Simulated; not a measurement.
# Ta3PbO: from a guess to a relaxed structure, part 2 of 3

Aim: relax a trial structure of Ta3PbO and see where it ends.

DFT PBE, scalar-relativistic, plane waves, PAW.

## 4. Coarse relaxation

The input, input.yaml:

```yaml
crystal:
  lattice:
    - [4.52815288, 0.0, 0.0]
    - [0.0, 4.52815288, 0.0]
    - [0.0, 0.0, 4.52815288]
  atoms:
    - { symbol: Ta, position: [0.5, 0.0, 0.5] }
    - { symbol: Ta, position: [0.0, 0.5, 0.5] }
    - { symbol: Ta, position: [0.5, 0.5, 0.0] }
    - { symbol: Pb, position: [0.0, 0.0, 0.0] }
    - { symbol: O, position: [0.5, 0.5, 0.5] }
basis:
  ecutwfc: 420
kpoints:
  mp_grid: { grid: [4, 4, 4] }
hamiltonian:
  xc: pbe
scf:
  occupations: { method: gaussian, width: 0.1 }
  lower_state_search: "off"
output:
  forces: true
  stress: true
  eigenvalues: true
relax:
  adjacent_minimum: "off"
  f_tol: 0.04
  max_steps: 70
  cell: { stress_tol: 0.4 }
```

Command:

```sh
> dft run input.yaml --threads 1 --pin off --max-ram 2560MiB --backend cpu --events-out ev --progress --plain --runs-dir out
```

Standard output:

```text
Warning: RAYON_NUM_THREADS=1 ignored (pool sized by the plan → 1); use --threads N
Engine: dft, x86_64-unknown-linux-gnu
Pseudopotentials: kind: paw
Pseudopotential: Ta, paw, valence charge 13, recommended cutoff 420 eV (normal), Ta.paw
Pseudopotential: Pb, paw, valence charge 14, recommended cutoff 420 eV (normal), Pb.paw
Pseudopotential: O, paw, valence charge 6, recommended cutoff 420 eV (normal), O.paw
Functional definition: PBE
  parameter kappa = 0.804
  parameter beta = 0.06672455060314922
  exchange = pbe_x(kappa = kappa, mu = beta*pi^2/3)
  correlation = pbe_c(beta = beta)
Crystal: 5 atoms, lattice volume = 92.846 Å³
Basis set: ecut = 420 eV, 1839 PW (Γ), exchange–correlation on 64×64×64 points (8 copies of the dense FFT grid, shifted against one another)
Bands: 36, of which v1, the nominal top of the filled ones, is band 30 counted from 1 (29 counted from 0)
Symmetry: 48 space group operations
Space group: Pm-3m (ITA 221), of the structure as read, at distance tolerance 4.5e-5 Å
k-points: 10 of 64
Non-local potential: Ta, projectors of the file, l = 0: 3, l = 1: 2, l = 2: 2, l = 3: 1
Non-local potential: Pb, projectors of the file, l = 0: 2, l = 1: 2, l = 2: 2, l = 3: 2
Non-local potential: O, projectors of the file, l = 0: 2, l = 1: 2, l = 2: 1
PAW form: soft (Blöchl's): semilocal exchange-correlation on the pseudo side does not see the compensation charge
PAW one-centre angular grid: Ta, 590 points (default); XC on 64 Gauss nodes
PAW one-centre angular grid: Pb, 590 points (default); XC on 64 Gauss nodes
PAW one-centre angular grid: O, 110 points (default); XC on 64 Gauss nodes
Initial density: superposition of atomic densities (neutral atoms: chi_scale 0, normalization atom), corrected by the library's trained network
Initial wavefunctions: pseudopotential atomic-orbital guess
Functional: x = pbe(κ = 0.804, μ = 0.2195149727645171), c = pbe(β = 0.06672455060314922)
SCF iter   1: F=—  HF=-42268.696061 eV  |F-HF|=—  |Δ(HF+E_count)|=         —  Δρ=5.16e-3  dr2=2.92e-2  ethr=1.77e-3  ⟨swp⟩=5.5  Hψ=1492  notcnv=0
preconditioner: auto → Resta (q_TF=auto, 2.530 Å⁻¹)  ε∞=6.0  [insulator: Δε(μ)=0.222 eV  Ē_g=10.235 eV  σ=0.100 eV  W_gap=0.87  n_scr=26 (ndim 8)  ℏωp=22.8 eV  f_vac=0.000  D(μ)=1.94/eV (n_scr^D=6)  ε∞_Penn≈6.0]
SCF iter   2: F=—  HF=-42268.691377 eV  |F-HF|=—  |Δ(HF+E_count)|=   4.68e-3  Δρ=2.49e-3  dr2=6.43e-3  ethr=4.95e-5  ⟨swp⟩=1.9  Hψ=497  notcnv=0
SCF iter   3: F=—  HF=-42268.690458 eV  |F-HF|=—  |Δ(HF+E_count)|=   9.18e-4  Δρ=7.42e-4  dr2=5.68e-4  ethr=1.09e-5  ⟨swp⟩=2.0  Hψ=434  notcnv=0
SCF iter   4: F=—  HF=-42268.690398 eV  |F-HF|=—  |Δ(HF+E_count)|=   6.03e-5  Δρ=1.28e-4  dr2=1.07e-5  ethr=9.62e-7  ⟨swp⟩=2.0  Hψ=500  notcnv=0
SCF iter   5: F=—  HF=-42268.689872 eV  |F-HF|=—  |Δ(HF+E_count)|=   5.26e-4  Δρ=2.60e-5  dr2=4.40e-7  ethr=1.81e-8  ⟨swp⟩=2.0  Hψ=617  notcnv=0
SCF iter   6: F=-42268.689872 eV  HF=-42268.689872 eV  |F-HF|=3.81e-9  |Δ(HF+E_count)|=   9.81e-8  Δρ=4.30e-6  dr2=1.38e-8  ethr=1.69e-10  ⟨swp⟩=9.7  Hψ=1585  notcnv=0
SCF 1 converged in 6 iterations: F = -42268.689872 eV  dr2 = 1.38e-8
relax step   1: F+E_penalty+E_count = -42268.68987193 eV  Δ(F+E_penalty+E_count) = +0.000e0 eV  max|allowed force component| = 2.151e-29 eV/Å  Δτ_max = 0.0000 Å  P = -17.216 GPa  Ω = 92.846 Å³  (6 SCF iters, dr2 threshold 1.00e-7 eV, accepted)
Crystal: 5 atoms, lattice volume = 79.918 Å³
Basis set: ecut = 420 eV, 1551 PW (Γ), exchange–correlation on 64×64×64 points (8 copies of the dense FFT grid, shifted against one another)
Initial density: handed on by an earlier stage of this run
Initial wavefunctions: those handed on with the density
iter 1 solved again at ethr=2.23e-4 eV; its pass at ethr=3.10e-3 eV (dr2=1.31e-1 eV) is discarded
SCF iter   1: F=—  HF=-42269.344854 eV  |F-HF|=—  |Δ(HF+E_count)|=         —  Δρ=9.41e-3  dr2=1.28e-1  ethr=2.23e-4  ⟨swp⟩=1.1  Hψ=2077  notcnv=0
preconditioner: auto → Kerker (q_TF=auto, 2.594 Å⁻¹)  [metal: Δε(μ)=0.098 eV  Ē_g=10.866 eV  σ=0.100 eV  W_gap=0.49  n_scr=26 (ndim 8)  ℏωp=24.6 eV  f_vac=0.000  D(μ)=3.02/eV (n_scr^D=26)]
SCF iter   2: F=—  HF=-42269.318754 eV  |F-HF|=—  |Δ(HF+E_count)|=   2.61e-2  Δρ=5.42e-3  dr2=3.22e-2  ethr=2.16e-4  ⟨swp⟩=2.1  Hψ=455  notcnv=0
preconditioner: auto → Resta (q_TF=auto, 2.594 Å⁻¹)  ε∞=6.0  [insulator: Δε(μ)=0.186 eV  Ē_g=10.965 eV  σ=0.100 eV  W_gap=0.81  n_scr=26 (ndim 8)  ℏωp=24.6 eV  f_vac=0.000  D(μ)=2.25/eV (n_scr^D=18)  ε∞_Penn≈6.0]
SCF iter   3: F=—  HF=-42269.309656 eV  |F-HF|=—  |Δ(HF+E_count)|=   9.10e-3  Δρ=1.39e-3  dr2=1.66e-3  ethr=5.45e-5  ⟨swp⟩=2.1  Hψ=506  notcnv=0
SCF iter   4: F=—  HF=-42269.309268 eV  |F-HF|=—  |Δ(HF+E_count)|=   3.87e-4  Δρ=4.08e-4  dr2=9.24e-5  ethr=2.81e-6  ⟨swp⟩=2.0  Hψ=516  notcnv=0
SCF iter   5: F=—  HF=-42269.309016 eV  |F-HF|=—  |Δ(HF+E_count)|=   2.52e-4  Δρ=6.31e-5  dr2=2.63e-6  ethr=1.57e-7  ⟨swp⟩=2.0  Hψ=538  notcnv=0
SCF iter   6: F=-42269.309016 eV  HF=-42269.309016 eV  |F-HF|=2.97e-8  |Δ(HF+E_count)|=   1.59e-8  Δρ=9.97e-6  dr2=6.57e-8  ethr=8.47e-10  ⟨swp⟩=8.1  Hψ=1678  notcnv=0
SCF 2 converged in 6 iterations: F = -42269.309016 eV  dr2 = 6.57e-8
relax step   2: F+E_penalty+E_count = -42269.30901628 eV  Δ(F+E_penalty+E_count) = -6.191e-1 eV  max|allowed force component| = 4.039e-29 eV/Å  Δτ_max = 0.0000 Å  P = +5.535 GPa  Ω = 79.918 Å³  energy of the carried Pulay correction = +1.418e-2 eV  (6 SCF iters, dr2 threshold 5.00e-7 eV, accepted)
Crystal: 5 atoms, lattice volume = 82.719 Å³
Basis set: ecut = 420 eV, 1647 PW (Γ), exchange–correlation on 64×64×64 points (8 copies of the dense FFT grid, shifted against one another)
iter 1 solved again at ethr=1.29e-5 eV; its pass at ethr=3.10e-3 eV (dr2=7.59e-3 eV) is discarded
SCF iter   1: F=—  HF=-42269.344275 eV  |F-HF|=—  |Δ(HF+E_count)|=         —  Δρ=2.21e-3  dr2=7.45e-3  ethr=1.29e-5  ⟨swp⟩=1.5  Hψ=2013  notcnv=0
preconditioner: auto → Resta (q_TF=auto, 2.579 Å⁻¹)  ε∞=5.9  [insulator: Δε(μ)=0.271 eV  Ē_g=10.908 eV  σ=0.100 eV  W_gap=0.92  n_scr=26 (ndim 8)  ℏωp=24.2 eV  f_vac=0.000  D(μ)=1.33/eV (n_scr^D=6)  ε∞_Penn≈5.9]
SCF iter   2: F=—  HF=-42269.342557 eV  |F-HF|=—  |Δ(HF+E_count)|=   1.72e-3  Δρ=1.24e-3  dr2=1.90e-3  ethr=1.26e-5  ⟨swp⟩=2.0  Hψ=416  notcnv=0
SCF iter   3: F=—  HF=-42269.342004 eV  |F-HF|=—  |Δ(HF+E_count)|=   5.53e-4  Δρ=2.38e-4  dr2=3.80e-5  ethr=3.21e-6  ⟨swp⟩=2.3  Hψ=513  notcnv=0
SCF iter   4: F=—  HF=-42269.341673 eV  |F-HF|=—  |Δ(HF+E_count)|=   3.31e-4  Δρ=1.03e-4  dr2=5.44e-6  ethr=6.44e-8  ⟨swp⟩=2.1  Hψ=588  notcnv=0
iter 5 did not close the SCF: its close was put off for the readings that it lacked (scf_convergence_deferred on its scf_iter line)
SCF iter   5: F=-42269.341672 eV  HF=-42269.341672 eV  |F-HF|=7.74e-8  |Δ(HF+E_count)|=   1.25e-6  Δρ=1.64e-5  dr2=2.26e-7  ethr=9.22e-9  ⟨swp⟩=2.0  Hψ=520  notcnv=0
SCF iter   6: F=-42269.341672 eV  HF=-42269.341672 eV  |F-HF|=2.70e-9  |Δ(HF+E_count)|=   1.00e-8  Δρ=2.53e-6  dr2=5.25e-9  ethr=3.82e-10  ⟨swp⟩=3.5  Hψ=1359  notcnv=0
SCF 3 converged in 6 iterations: F = -42269.341672 eV  dr2 = 5.25e-9
relax step   3: F+E_penalty+E_count = -42269.34167213 eV  Δ(F+E_penalty+E_count) = -3.266e-2 eV  max|allowed force component| = 5.312e-30 eV/Å  Δτ_max = 0.0000 Å  P = -1.215 GPa  Ω = 82.719 Å³  energy of the carried Pulay correction = +1.093e-2 eV  (6 SCF iters, dr2 threshold 5.00e-7 eV, accepted)
Crystal: 5 atoms, lattice volume = 82.201 Å³
Basis set: ecut = 420 eV, 1575 PW (Γ), exchange–correlation on 64×64×64 points (8 copies of the dense FFT grid, shifted against one another)
iter 1 solved again at ethr=2.74e-7 eV; its pass at ethr=3.10e-3 eV (dr2=1.62e-4 eV) is discarded
SCF iter   1: F=—  HF=-42269.344716 eV  |F-HF|=—  |Δ(HF+E_count)|=         —  Δρ=3.97e-4  dr2=2.34e-4  ethr=2.74e-7  ⟨swp⟩=3.1  Hψ=1895  notcnv=0
preconditioner: auto → Resta (q_TF=auto, 2.582 Å⁻¹)  ε∞=6.0  [insulator: Δε(μ)=0.264 eV  Ē_g=10.886 eV  σ=0.100 eV  W_gap=0.92  n_scr=26 (ndim 8)  ℏωp=24.2 eV  f_vac=0.000  D(μ)=1.51/eV (n_scr^D=6)  ε∞_Penn≈6.0]
SCF iter   2: F=—  HF=-42269.344357 eV  |F-HF|=—  |Δ(HF+E_count)|=   3.59e-4  Δρ=2.24e-4  dr2=5.97e-5  ethr=2.74e-7  ⟨swp⟩=2.3  Hψ=531  notcnv=0
SCF iter   3: F=—  HF=-42269.344340 eV  |F-HF|=—  |Δ(HF+E_count)|=   1.73e-5  Δρ=4.14e-5  dr2=1.17e-6  ethr=1.01e-7  ⟨swp⟩=2.2  Hψ=500  notcnv=0
iter 4 did not close the SCF: its close was put off for the readings that it lacked (scf_convergence_deferred on its scf_iter line)
SCF iter   4: F=-42269.344340 eV  HF=-42269.344340 eV  |F-HF|=7.36e-8  |Δ(HF+E_count)|=   1.97e-7  Δρ=1.54e-5  dr2=1.18e-7  ethr=1.99e-9  ⟨swp⟩=2.3  Hψ=559  notcnv=0
iter 5 did not close the SCF: its close was put off for the readings that it lacked (scf_convergence_deferred on its scf_iter line)
SCF iter   5: F=-42269.344340 eV  HF=-42269.344340 eV  |F-HF|=4.17e-9  |Δ(HF+E_count)|=   2.78e-8  Δρ=2.80e-6  dr2=7.77e-9  ethr=2.00e-10  ⟨swp⟩=2.0  Hψ=522  notcnv=0
SCF iter   6: F=-42269.344340 eV  HF=-42269.344340 eV  |F-HF|=8.73e-11  |Δ(HF+E_count)|=  9.39e-10  Δρ=5.54e-7  dr2=2.27e-10  ethr=1.32e-11  ⟨swp⟩=1.6  Hψ=927  notcnv=0
SCF 4 converged in 6 iterations: F = -42269.344340 eV  dr2 = 2.27e-10
relax step   4: F+E_penalty+E_count = -42269.34433976 eV  Δ(F+E_penalty+E_count) = -2.668e-3 eV  max|allowed force component| = 6.153e-30 eV/Å  Δτ_max = 0.0000 Å  P = -0.059 GPa  Ω = 82.201 Å³  energy of the carried Pulay correction = +1.152e-2 eV  (6 SCF iters, dr2 threshold 5.00e-7 eV, accepted)
Basis set: ecut = 420 eV, 1575 PW (Γ), exchange–correlation on 60×60×60 points (8 copies of the dense FFT grid, shifted against one another)
Initial wavefunctions: pseudopotential atomic-orbital guess (no wavefunctions were taken with the density)
iter 1 solved again at ethr=7.13e-8 eV; its pass at ethr=3.10e-3 eV (dr2=4.21e-5 eV) is discarded
SCF iter   1: F=—  HF=-42269.337109 eV  |F-HF|=—  |Δ(HF+E_count)|=         —  Δρ=3.94e-4  dr2=1.82e-5  ethr=7.13e-8  ⟨swp⟩=4.0  Hψ=2479  notcnv=0
preconditioner: auto → Resta (q_TF=auto, 2.582 Å⁻¹)  ε∞=5.9  [insulator: Δε(μ)=0.265 eV  Ē_g=10.895 eV  σ=0.100 eV  W_gap=0.92  n_scr=26 (ndim 8)  ℏωp=24.2 eV  f_vac=0.000  D(μ)=1.48/eV (n_scr^D=6)  ε∞_Penn≈5.9]
SCF iter   2: F=—  HF=-42269.337619 eV  |F-HF|=—  |Δ(HF+E_count)|=   5.11e-4  Δρ=1.89e-4  dr2=4.09e-6  ethr=3.08e-8  ⟨swp⟩=2.1  Hψ=603  notcnv=0
SCF iter   3: F=—  HF=-42269.337630 eV  |F-HF|=—  |Δ(HF+E_count)|=   1.06e-5  Δρ=4.61e-5  dr2=2.26e-7  ethr=6.93e-9  ⟨swp⟩=2.0  Hψ=460  notcnv=0
iter 4 did not close the SCF: its close was put off for the readings that it lacked (scf_convergence_deferred on its scf_iter line)
SCF iter   4: F=-42269.337630 eV  HF=-42269.337630 eV  |F-HF|=1.40e-9  |Δ(HF+E_count)|=   3.48e-7  Δρ=3.22e-6  dr2=2.61e-9  ethr=3.83e-10  ⟨swp⟩=2.0  Hψ=502  notcnv=0
iter 5 did not close the SCF: its close was put off for the readings that it lacked (scf_convergence_deferred on its scf_iter line)
SCF iter   5: F=-42269.337630 eV  HF=-42269.337630 eV  |F-HF|=5.82e-11  |Δ(HF+E_count)|=   1.96e-9  Δρ=6.06e-7  dr2=1.33e-10  ethr=4.43e-12  ⟨swp⟩=2.3  Hψ=534  notcnv=0
SCF iter   6: F=-42269.337630 eV  HF=-42269.337630 eV  |F-HF|=7.28e-12  |Δ(HF+E_count)|=  5.09e-11  Δρ=6.96e-8  dr2=2.28e-12  ethr=1.00e-12  ⟨swp⟩=4.1  Hψ=1241  notcnv=0
SCF 5 converged in 6 iterations: F = -42269.337630 eV  dr2 = 2.28e-12
relax step   5: F+E_penalty+E_count = -42269.33763016 eV  Δ(F+E_penalty+E_count) = +6.710e-3 eV  max|allowed force component| = 3.019e-30 eV/Å  Δτ_max = 0.0000 Å  P = -0.206 GPa  Ω = 82.201 Å³  stress off target by 2.06e-1 GPa  SCF on the basis re-selected at this cell (its energy is not comparable with the rows above)  (6 SCF iters)
basis re-selected at this cell: Δ(F+E_penalty+E_count) = +6.710e-3 eV, ΔP = -0.146 GPa vs the last step (what re-selecting the basis moved, of the pressure what is left beyond the Pulay correction that the steps carried, after the strain that the cell walked since its last selection, with what the two solves' SCF thresholds leave and, on support functions, any second-order correction that the steps lacked; it is no measure of the basis error at this ecutwfc). The dense FFT grid was sized anew with the basis: this SCF ran on 30×30×30 points, the steps before it on 32×32×32, so part of this shift can come from that change (see relax.cell in the input reference). This SCF's stress stands 2.06e-1 GPa from its target on what of the cell is left free (relax.cell.stress_tol is 4.00e-1 GPa) and its largest allowed force component is 3.02e-30 eV/Å (relax.f_tol is 4.00e-2 eV/Å): within both
SCF converged after 6 iterations
Free energy (F): -42269.337630 eV
Harris-Foulkes:  -42269.337630 eV  (|F-HF|=7.28e-12)
Internal energy: -42269.330224 eV  (E = F + TS)
E sigma→0 (E₀):  -42269.333927 eV
Entropy (-TS):   -0.007406 eV (-1.481 meV/atom)
Fermi energy:    18.057520 eV
--- Per-component energies (eV) ---
  E_band       = -275.452003
  E_kinetic    = 1572.366994
  E_local      = -2816.839398  (includes V_loc(G=0)·N_el)
  E_nonlocal   = 443.105300
  E_hartree    = 1043.453798
  E_xc         = -948.925476
  E_vxc        = -838.428750  (∫ρ·V_xc dr)
  E_paw        = -35761.646564  (= ΣΔE_a)
  E_vpaw       = -722.566752  (= ΣTr[D̂ρ^β])
  E_aug_tail   = 0.003035  (compensation charges beyond the density's cutoff)
  E_ewald      = -5800.847912
  E_smearing   = -0.007406  (= −TS)
  E_closure    = -0.000000  (closes the sum)
  Σ components = -42269.337630   (vs F -42269.337630, Δ=0.00e0)
--- Forces (eV/Å), atoms counted from 1 ---
  atom   1  Ta     0.00000000    -0.00000000     0.00000000
  atom   2  Ta    -0.00000000    -0.00000000     0.00000000
  atom   3  Ta     0.00000000     0.00000000     0.00000000
  atom   4  Pb    -0.00000000    -0.00000000    -0.00000000
  atom   5  O      0.00000000    -0.00000000     0.00000000
  max |Σ_I F_I| component: 5.94e-30 eV/Å
--- Stress (GPa, compression-positive) ---
       -0.205687      -0.000000       0.000000
        0.000000      -0.205687      -0.000000
        0.000000      -0.000000      -0.205687
  P = ⅓ Tr σ = -0.2057 GPa (-2.057 kbar)
--- Band table (eV; the first three rows and the last of 10) ---
  k-point 0: bands = ["-50.0619", "-49.9988", "-49.9988", "-16.9296", "-16.9296", "-16.9296", "-16.4594", "-16.4594", "-16.4594", "-16.3529", "-16.3529", "-16.3529", "-4.2426", "1.3298", "1.3298", "1.3326", "1.3326", "1.3326", "7.2327", "11.3828", "11.3828", "11.3828", "15.1954", "15.1954", "15.1954", "15.2241", "15.2241", "17.8895", "17.8895", "17.8895", "19.1962", "19.6236", "19.6236", "19.6236", "20.7593", "20.7593"]
  k-point 1: bands = ["-50.0538", "-50.0068", "-49.9988", "-16.8924", "-16.8924", "-16.8819", "-16.4760", "-16.4760", "-16.4644", "-16.4438", "-16.3768", "-16.3768", "-3.9919", "1.3351", "1.3454", "1.3489", "1.3489", "1.3607", "7.6739", "10.3476", "11.2063", "11.2063", "13.7316", "15.2075", "15.2075", "15.3359", "15.8685", "17.1488", "17.8561", "17.8561", "19.1538", "20.2521", "20.5271", "20.5271", "20.6600", "21.3412"]
  k-point 2: bands = ["-50.0409", "-50.0198", "-49.9987", "-16.8470", "-16.8470", "-16.8019", "-16.5665", "-16.5063", "-16.5063", "-16.4695", "-16.3949", "-16.3949", "-3.7262", "1.3376", "1.3610", "1.3654", "1.3654", "1.3917", "8.1748", "9.6958", "11.0537", "11.0537", "12.0515", "15.0483", "15.0483", "15.5025", "17.0245", "17.7854", "18.6983", "19.1658", "19.1658", "19.2624", "19.2624", "19.3045", "19.7252", "20.9062"]
  k-point 9: bands = ["-50.0196", "-50.0196", "-50.0196", "-17.4206", "-16.7366", "-16.7366", "-16.7366", "-16.4590", "-16.4590", "-16.2837", "-16.2837", "-16.2837", "-2.7492", "1.3090", "1.3090", "1.3090", "1.4168", "1.4168", "8.6846", "8.6859", "8.6859", "8.6859", "15.5407", "15.5407", "15.5407", "16.4728", "16.4728", "16.4728", "17.7079", "17.7079", "17.7079", "20.4415", "20.4415", "20.5733", "22.5522", "22.5522"]
--- Relaxed structure (4 steps of the walk, 4 accepted, 1 SCFs on fresh bases) ---
  F+E_penalty+E_count = -42269.33763016 eV   max|allowed force component| = 3.019e-30 eV/Å   (the final SCF, on the basis selected at the relaxed cell)
  cell:  # Å, volume = 82.2009 Å³
    - [4.348025938084135, -4.132724672330944e-34, -6.4197664812907865e-34]
    - [-4.132724672330944e-34, 4.348025938084135, 0.0]
    - [-1.0271626370065259e-33, 0.0, 4.348025938084135]
  atoms:
    - { symbol: Ta, position: [0.5, 1.6724961527980328e-36, 0.5] }
    - { symbol: Ta, position: [-9.99067238278256e-36, 0.5, 0.5] }
    - { symbol: Ta, position: [0.5, 0.5, -1.7721813539022733e-37] }
    - { symbol: Pb, position: [1.2604639879639668e-35, -4.087093247473655e-36, 2.259531226238354e-36] }
    - { symbol: O, position: [0.5, 0.5, 0.5] }
```

It took 14 s on 1 thread of Intel Xeon Platinum 8259CL at 2.50GHz (Skylake/Cascade Lake), shared host; peak memory 0.44 GiB.

The steps of the relaxation:

```
step  energy from step 1 (eV/cell)  largest force component (eV/Å)  pressure (GPa)  volume (Å³)
   1                        0.0000                          0.0000          -17.22        92.85
   2                       -0.6191                          0.0000            5.53        79.92
   3                       -0.6518                          0.0000           -1.22        82.72
   4                       -0.6545                          0.0000           -0.06        82.20
   5                       -0.6478                          0.0000           -0.21        82.20
```

Step 1 is the start. Step 5 repeats the geometry before it on a plane-wave basis chosen anew for that cell, so its energy need not be comparable with the rows above.

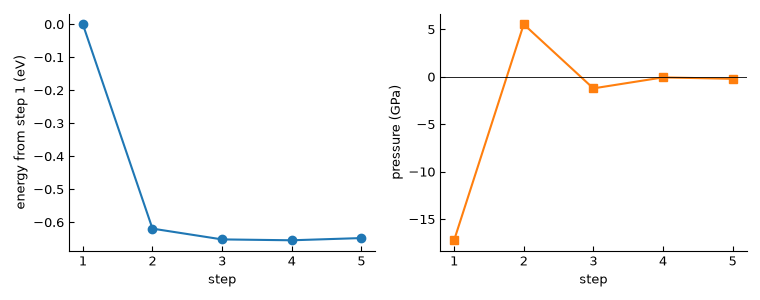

Energy and pressure along the relaxation.

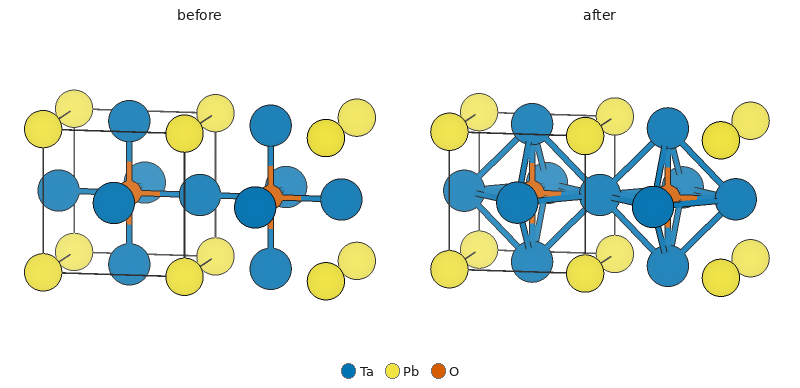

Before and after, at one scale.

|  | before | after | change |
| --- | --- | --- | --- |
| a (Å) | 4.528 | 4.348 | -4.0 % |
| b (Å) | 4.528 | 4.348 | -4.0 % |
| c (Å) | 4.528 | 4.348 | -4.0 % |
| volume (Å³/atom) | 18.57 | 16.44 | -11.5 % |
| shortest distance (Å) | 2.264 | 2.174 | -4.0 % |
| space group (0.01 Å) | Pm-3m | Pm-3m | same |

The run keeps the 48 symmetry operations of the start, so it could not have lowered the symmetry.

(Part 2 of 3 ends here.)
